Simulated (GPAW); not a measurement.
# SiO2: what the settings do to the optical spectrum, part 2 of 2

Settings are changed, step by step, from a base run on SiO2.

GPAW 26.7.0; DFT, PBE, plane-wave PAW (GPAW data sets), scalar-relativistic, RPA, optical limit.

So far. Step 7 (Scissors of 0.75 eV): ε∞ goes from 2.32 to 2.25, at about the same cost with the bands' step included (this step alone took 59 s, against 60 s).

## (8) Scissors of 1 eV (continued)

The Im ε, E ∥ x has structure finer than the step of the table below, so its rows give means over 1 eV, whole bins alone (the curve runs from 0 to 14.0 eV). Peaks (eV: height): base run 10.4: 3.02; scissors of 1 eV 11.4: 3.03.

The runs together, line E ∥ x. Table of Im ε, E ∥ x by photon energy; means over each step:

| photon energy (eV) | base run | scissors of 1 eV |
| --- | --- | --- |
| 1 | 0.00198 | 0.00154 |
| 2 | 0.00418 | 0.00320 |
| 3 | 0.00687 | 0.00517 |
| 4 | 0.0106 | 0.00769 |
| 5 | 0.0164 | 0.0113 |
| 6 | 0.0285 | 0.0170 |
| 7 | 0.0926 | 0.0290 |
| 8 | 0.561 | 0.0932 |
| 9 | 1.30 | 0.562 |
| 10 | 2.59 | 1.30 |
| 11 | 2.38 | 2.59 |
| 12 | 1.85 | 2.38 |
| 13 | 1.89 | 1.85 |

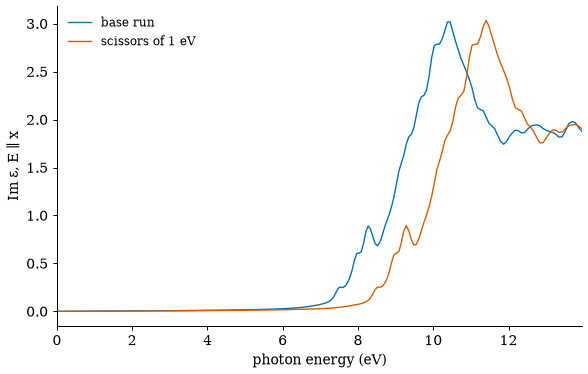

Im ε, E ∥ x against photon energy.

ε∞ goes from 2.32 to 2.23, at about the same cost with the bands' step included (this step alone took 61 s, against 60 s).

## (9) Scissors of 1.5 eV

df.py reads:

```python
from gpaw.response.df import DielectricFunction

df = DielectricFunction('full.gpw', frequencies={'type': 'nonlinear', 'domega0': 0.03, 'omega2': 8},
                        ecut=50,
                        eta=0.12,
                        nbands=66,
                        eshift=1.5,
                        txt='df.txt')
for direction in ['x', 'z']:
    df.get_dielectric_function(xc='RPA', direction=direction, filename=f'df_{direction}.csv')
```

Started as:

```sh
$ OMP_NUM_THREADS=1 python df.py
```

Numbers of over 12 decimals in the logs are rounded to 6 here.

What it wrote:

```text
Using integrator: PointIntegrator
NonLinearFrequencyDescriptor(from 0.000 to 48.709 eV, 462 points)
Nonperiodic BCs:  [False False False]
Using integrator: PointIntegrator
NonLinearFrequencyDescriptor(from 0.000 to 48.709 eV, 462 points)
Nonperiodic BCs:  [False False False]

Calculating chi0 body with:
    Ground state adapter containing:
    Number of spins: 1
    Number of kpoints: 180
    Number of irreducible kpoints: 55
    Number of completely occupied states: 24
    Number of partially occupied states: 24

    Linear response parametrization:
    q_c: [0.0, 0.0, 0.0]
[...]
Calculating chi0 optical extensions with:
    Ground state adapter containing:
    Number of spins: 1
    Number of kpoints: 180
    Number of irreducible kpoints: 55
    Number of completely occupied states: 24
    Number of partially occupied states: 24

    Linear response parametrization:
    Number of frequency points: 462
    Planewave cutoff: 50.0
    Number of bands: 66
    Number of planewaves: 85
    Broadening (eta): 0.12
Integrating chi0 head and wings.

Symmetries of q_c:
    Direct symmetries (Uq -> q): 2
    Indirect symmetries (TUq -> q): 2
In total 4 allowed symmetries.

55 groups of equivalent kpoints. 69.444444% reduction.

Integral kind: spectral function wings
```

Wall time 58 s (1 thread of Arm Neoverse V1, shared host); peak memory 0.39 GiB.

Read-outs, printed or worked out from the files:

* electronic dielectric constant ε∞, mean over x, y and z (by symmetry where fewer were run): 2.192

The Im ε, E ∥ x has structure finer than the step of the table below, so its rows give means over 1 eV, whole bins alone (the curve runs from 0 to 14.0 eV). Peaks (eV: height): base run 10.4: 3.02; scissors of 1.5 eV 11.9: 3.03.

The runs together, line E ∥ x. Im ε, E ∥ x against photon energy; means over each step:

| photon energy (eV) | base run | scissors of 1.5 eV |
| --- | --- | --- |
| 1 | 0.00198 | 0.00136 |
| 2 | 0.00418 | 0.00283 |
| 3 | 0.00687 | 0.00454 |
| 4 | 0.0106 | 0.00668 |
| 5 | 0.0164 | 0.00958 |
| 6 | 0.0285 | 0.0140 |
| 7 | 0.0926 | 0.0218 |
| 8 | 0.561 | 0.0449 |
| 9 | 1.30 | 0.252 |
| 10 | 2.59 | 0.844 |
| 11 | 2.38 | 1.98 |
| 12 | 1.85 | 2.76 |
| 13 | 1.89 | 1.98 |

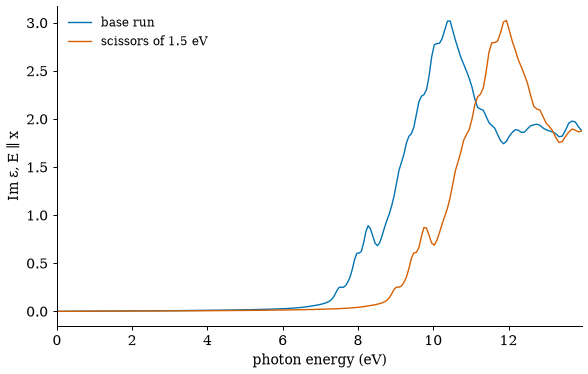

Im ε, E ∥ x, plotted against photon energy.

ε∞ goes from 2.32 to 2.19, at about the same cost with the bands' step included (this step alone took 58 s, against 60 s).

## (10) Cost and result

Times include the step that made the bands; memory is that of the last step alone.

Times are for 1 thread of Arm Neoverse V1, shared host. Results by setting:

| no. | run | electronic dielectric constant ε∞, mean over x, y and z (by symmetry where fewer were run) | time | memory (GiB) |
| --- | --- | --- | --- | --- |
| 1 | dielectric function, RPA | 2.321 | 9.7 min | 0.39 |
| 2 | scissors of 0.25 eV | 2.298 | 9.7 min | 0.39 |
| 3 | scissors of 0.5 eV | 2.275 | 9.7 min | 0.39 |
| 4 | scissors of 0.75 eV | 2.253 | 9.7 min | 0.39 |
| 5 | scissors of 1 eV | 2.232 | 9.7 min | 0.39 |
| 6 | scissors of 1.5 eV | 2.192 | 9.7 min | 0.39 |

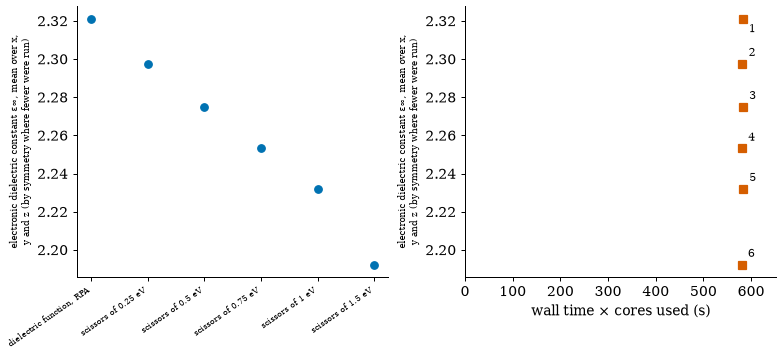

The series as plots; the last panel sets the first result against cost, with the runs numbered as in the table.

## (11) Results

| Item | Value |
| --- | --- |
| electronic dielectric constant ε∞, mean over x, y and z (by symmetry where fewer were run) (RPA) | 2.32 |

What this shows: ε∞ moves most in “scissors of 1.5 eV” (-6 %), “scissors of 1 eV” (-4 %) and “scissors of 0.75 eV” (-3 %). On the mesh the gap is 6.01 eV and the least direct gap 6.33 eV, so on this mesh the band edges lie at different points. Across the runs of step 10 the electronic dielectric constant ε∞, mean over x, y and z (by symmetry where fewer were run) runs from 2.19 (scissors of 1.5 eV) to 2.32 (dielectric function, RPA). Excitons and phonon-assisted transitions are missing; PBE gaps are as a rule too small, which pulls the onset down and ε∞ up. In this version of GPAW the matrix elements of the optical limit are incomplete, which can lower ε − 1 by up to a tenth where first-row anions or d states rule, and shift it by more in d metals. In the base run the sum runs over mesh points 0.25 Å⁻¹ apart with no interpolation, so peaks are partly noise of the mesh and static values carry its error.

[Machine, clock and banner lines and Python warnings are left out of the logs.]

[Logs are printed without paths, hosts, clocks, repeated set-up lines and the standing remarks that a program may print on its own settings, such as how far it seeks lower states.]

[Hosts, paths, dates, database ids (printed as entryN), source tags and the programs' standing remarks are cut or masked in the printed files.]
